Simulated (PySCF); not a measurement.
# CO (carbon monoxide): TPSS/aug-cc-pVTZ

Aim: the vertical ionisation energy of CO (carbon monoxide) at TPSS/aug-cc-pVTZ, from 2 runs. Input form: a Python script.

Program for the calculation: PySCF 2.14.0.

2 further runs of the same task are left out: 2 set aside as unsound or not needed. Runs told in other sessions of the task aren't counted.

**What was measured.**

NIST CCCBDB quotes, for the gas: vertical ionisation energy 14.01 eV; dipole moment 0.11 D.

The runs below are set against these values where they give the same quantity.

### 1 The system as given

CO has 2 atoms, charge 0, and is taken as a singlet. SMILES: `[C-]#[O+]`. Geometry: relaxed at PBE0-D4/def2-TZVP.

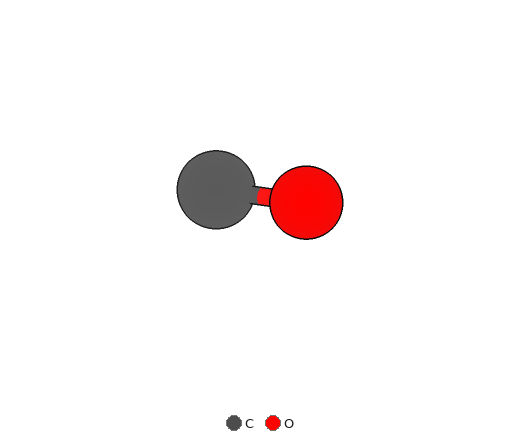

The structure, seen from a chosen angle (carbon dark grey, oxygen red).

### 2 A single-point energy at TPSS/aug-cc-pVTZ

input.py reads:

```python
# [C-]#[O+]
from pyscf import gto, dft

mol = gto.Mole()
mol.atom = 'C 0.479900 -0.155100 0.247200; O -0.479900 0.155100 -0.247200'
mol.max_memory = 1860
mol.basis = 'aug-cc-pvtz'
mol.verbose = 3
mol.build()

ks = dft.RKS(mol)
ks.xc = 'tpss'
ks.conv_tol = 1e-10
ks.grids.level = 5
ks.kernel()
if not ks.converged:
    ks = ks.newton().run(ks.mo_coeff, ks.mo_occ)

energy = ks.e_tot
print('E(%s) = %.9f' % ('TPSS', energy))
```

Started as:

```
$ OMP_NUM_THREADS=1 python input.py
```

What it wrote:

```text
converged SCF energy = -113.370502544475
E(TPSS) = -113.370502544
```

It took 16 s on 1 thread of Arm Neoverse N1, shared host; peak memory 0.47 GiB.

### 3 The doublet cation, same level

run.py reads:

```python
from pyscf import gto, dft

mol = gto.M(
    atom=[
    ('C', (0.479900, -0.155100, 0.247200)),
    ('O', (-0.479900, 0.155100, -0.247200)),
],
    charge=1,
    verbose=4,
    max_memory=1860,
    spin=1,
    basis='aug-cc-pvtz',
)

mf = dft.UKS(mol)
mf.xc = 'tpss'
mf.conv_tol = 1e-10
mf.grids.level = 5
mf.kernel()
if not mf.converged:
    mf = mf.newton().run(mf.mo_coeff, mf.mo_occ)

energy = mf.e_tot
print('E = %.10f Eh' % energy)
```

Started as:

```
$ OMP_NUM_THREADS=1 python run.py
```

What it wrote:

```text
PySCF version 2.14.0

[INPUT] num. atoms = 2
[INPUT] num. electrons = 13
[INPUT] charge = 1
[INPUT] spin (= nelec alpha-beta = 2S) = 1
[INPUT] symmetry False subgroup None
[INPUT] Mole.unit = angstrom
[INPUT] Symbol           X                Y                Z      unit          X                Y                Z       unit  Magmom
[INPUT]  1 C      0.479900000000  -0.155100000000   0.247200000000 AA    0.906879567179  -0.293096521920   0.467140297992 Bohr   0.0
[INPUT]  2 O     -0.479900000000   0.155100000000  -0.247200000000 AA   -0.906879567179   0.293096521920  -0.467140297992 Bohr   0.0

nuclear repulsion = 22.6117833039058
number of shells = 26
number of NR pGTOs = 116
number of NR cGTOs = 92
basis = aug-cc-pvtz
ecp = {}

******** <class 'pyscf.dft.uks.UKS'> ********
method = UKS
initial guess = minao
damping factor = 0
level_shift factor = 0
DIIS = <class 'pyscf.scf.diis.CDIIS'>
diis_start_cycle = 1
diis_space = 8
diis_damp = 0
SCF conv_tol = 1e-10
SCF conv_tol_grad = None
SCF max_cycles = 50
direct_scf = True
direct_scf_tol = 1e-13
number electrons alpha = 7  beta = 6
XC library pyscf.dft.libxc version 7.0.0
    S. Lehtola, C. Steigemann, M. J.T. Oliveira, and M. A.L. Marques.,  SoftwareX 7, 1–5 (2018)
XC functionals = tpss
    J. Tao, J. P. Perdew, V. N. Staroverov, and G. E. Scuseria.,  Phys. Rev. Lett. 91, 146401 (2003)
    J. Tao, J. P. Perdew, V. N. Staroverov, and G. E. Scuseria.,  Phys. Rev. Lett. 91, 146401 (2003)
radial grids:
    Treutler-Ahlrichs [JCP 102, 346 (1995); DOI:10.1063/1.469408] (M4) radial grids

becke partition: Becke, JCP 88, 2547 (1988); DOI:10.1063/1.454033
pruning grids: <function nwchem_prune>
grids dens level: 5
symmetrized grids: False
atomic radii adjust function: <function treutler_atomic_radii_adjust>
small_rho_cutoff = 0
Set gradient conv threshold to 1e-05
tot grids = 85960
init E= -113.541469689343
[... the frontier-level lines of each cycle are left out ...]


cycle= 1 E= -112.70550084514  delta_E= 0.836  |g|= 0.57  |ddm|= 0.84
cycle= 2 E= -110.0804694182  delta_E= 2.63  |g|= 2.44  |ddm|= 1.13
cycle= 3 E= -112.858908655654  delta_E= -2.78  |g|= 0.0666  |ddm|= 0.951
cycle= 4 E= -112.860655186997  delta_E= -0.00175  |g|= 0.0293  |ddm|= 0.0507
cycle= 5 E= -112.861010718496  delta_E= -0.000356  |g|= 0.00437  |ddm|= 0.0165
cycle= 6 E= -112.861049203218  delta_E= -3.85e-05  |g|= 0.00247  |ddm|= 0.00706
cycle= 7 E= -112.861063580384  delta_E= -1.44e-05  |g|= 0.000762  |ddm|= 0.00565
cycle= 8 E= -112.86106450644  delta_E= -9.26e-07  |g|= 0.000112  |ddm|= 0.00152
cycle= 9 E= -112.861064517794  delta_E= -1.14e-08  |g|= 6.18e-05  |ddm|= 0.000189
cycle= 10 E= -112.86106451904  delta_E= -1.25e-09  |g|= 1.26e-05  |ddm|= 1.96e-05
cycle= 11 E= -112.861064519103  delta_E= -6.27e-11  |g|= 4.28e-07  |ddm|= 5.28e-06
Extra cycle  E= -112.861064519102  delta_E= 1.11e-12  |g|= 1.61e-06  |ddm|= 7.69e-07
converged SCF energy = -112.861064519102  <S^2> = 0.76740087  2S+1 = 2.0173258
E = -112.8610645191 Eh
```

It took 35 s on 1 thread of Arm Neoverse N1, shared host; peak memory 0.48 GiB.

### 4 Summary of results

At TPSS/aug-cc-pVTZ:

| quantity | value |
| --- | --- |
| singlet CO: total energy | -113.37050 Eh |
| singlet CO: dipole moment | 0.21 D |
| singlet CO: HOMO energy | -9.25 eV |
| singlet CO: LUMO energy | -1.77 eV |
| singlet CO: HOMO–LUMO gap | 7.48 eV |
| doublet cation: total energy | -112.86106 Eh |
| doublet cation: HOMO energy (highest over α and β) | -22.04 eV |
| doublet cation: LUMO energy (lowest over α and β) | -18.33 eV |
| doublet cation: ⟨S²⟩ | 0.767 |
| vertical ionisation energy (to the doublet cation) | 13.863 eV |

What this shows: Removing an electron at fixed nuclei costs 13.86 eV (1338 kJ/mol). −ε(HOMO) before ionisation, 9.25 eV, is 4.61 eV below this ionisation energy. The measured vertical value is 14.01 eV (NIST CCCBDB): this level is 0.15 eV (1.1 %) too low. At TPSS/aug-cc-pVTZ: The measured dipole moment is 0.11 D (NIST CCCBDB); the computed value is 0.10 D (89 %) too high.
